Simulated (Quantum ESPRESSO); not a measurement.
## GaSb: heat capacity C_V against temperature, fitted and tested on a withheld row

The database entry behind the starting cell differs from later determinations by our own check (about 0.4 % long), so it need not match the best structure at ambient conditions.

System: GaSb, 1 Ga and 1 Sb in the cell, space group F-43m. Cell as run: a = 4.276, b = 4.276, c = 4.276 Å, angles 60.0, 60.0, 60.0°, 2 atoms. From the study “GaSb (F-43m): phonons by linear response”.

Method: DFT LDA, scalar-relativistic, plane waves, PseudoDojo norm-conserving pseudopotentials (Quantum ESPRESSO 7.5). Settings shared by all rows: cutoff 92 Ry, 8×8×8 k-mesh, fixed occupations, 2×2×2 q-mesh, acoustic sum rule “simple”, DOS mesh 13×13×13. These are harmonic frequencies at zero temperature: anharmonic shifts and linewidths and thermal expansion are left out. Spin-orbit coupling is left out, which can matter for the heavy elements here. The q mesh stands for a supercell only 8.6 Å across, so branches between the solved wavevectors are rough.

Harmonic thermodynamic functions per atom, summed over the density of states scaled to three modes an atom; melting is ignored.

Computed values, one withheld:

```
temperature (K)  heat capacity C_V (J/mol-atom/K)
              0                              0.00
             50                              9.18
            100                             16.92
            200                             22.31
            300                                 ?
            400                             24.23
            500                             24.48
            600                             24.62
            700                             24.71
            800                             24.76
            900                             24.80
           1000                             24.83
```

What heat capacity C_V should the row at temperature = 300 K hold? Fit a suitable law to the other rows.

**Law.** At high temperature the harmonic heat capacity approaches 3R as C_V = 3R (1 − Θ²/20T² + b/T⁴), a parabola in 1/T², with Θ the second-moment Debye temperature. Only rows above 0.85 × 3R are used. In symbols, C_V = c0 + c1 w + c2 w², w = 10⁴/T², with heat capacity C_V in J/mol-atom/K.

**Fit.** Least squares on 8 rows gives c0 = 24.9452, c1 = -11.7785 and c2 = 4.9514.

```
temperature (K)         w  computed     fit  computed − fit
            200      0.25     22.31  22.310           0.000
            400    0.0625     24.23  24.228           0.002
            500      0.04     24.48  24.482          -0.002
            600  0.027778     24.62  24.622          -0.002
            700  0.020408     24.71  24.707           0.003
            800  0.015625     24.76  24.762          -0.002
            900  0.012346     24.80  24.801          -0.001
           1000      0.01     24.83  24.828           0.002
```

The intercept, 24.95, stands against 3R = 24.94 J/(mol K). From the linear term, Θ = √(−20 × 10⁴ c1 / c0) = 307 K.

**Prediction.** At temperature = 300 K, w = 0.11111, so the law predicts 23.698 J/mol-atom/K. The computed value is 23.71 J/mol-atom/K, 0.012 above the prediction (0.1 % of it). The row lies between fitted rows, so this is an interpolation. The miss is 6.4 times the rms residual of the fit, 0.002.

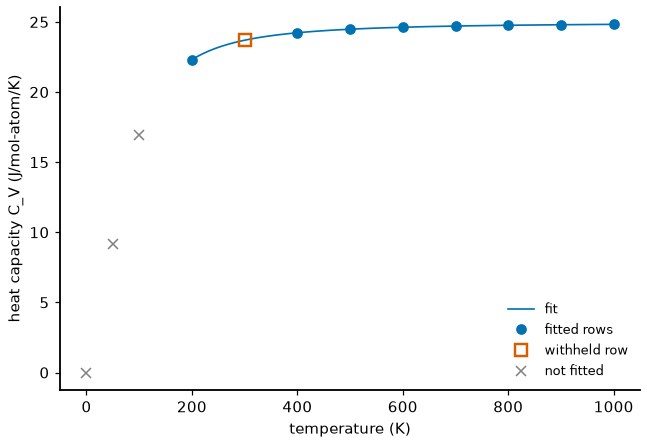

The rows, the fitted law and the withheld row.

Measured cost of this study's runs, whether or not they are used above (LDA, GaSb, 2 atoms, k-mesh 8×8×8, cutoff 92 Ry), on shared hosts:

| program | run | q-mesh | hardware | wall time |
| --- | --- | --- | --- | --- |
| Quantum ESPRESSO's pw.x | SCF | – | 4 MPI ranks of Intel Xeon 6975P-C (Granite Rapids) | 14 s |
| Quantum ESPRESSO's ph.x | phonons by linear response | 2×2×2 | 4 MPI ranks of Intel Xeon 6975P-C (Granite Rapids) | 36 min |
| Quantum ESPRESSO's matdyn.x | phonon density of states | 2×2×2 | 1 thread of Intel Xeon 6975P-C (Granite Rapids) | 3.8 s |

Each time is that of one step. Some steps read the files of earlier runs, which need not all be listed here.

[Host names and launcher messages were left out of these logs when they were recorded.]

[Logs are printed without paths, hosts, clocks, repeated set-up lines and the standing remarks that a program may print on its own settings, such as how far it seeks lower states.]

[Hosts, paths, dates, database ids (printed as entryN), source tags and the programs' standing remarks are cut or masked in the printed files.]
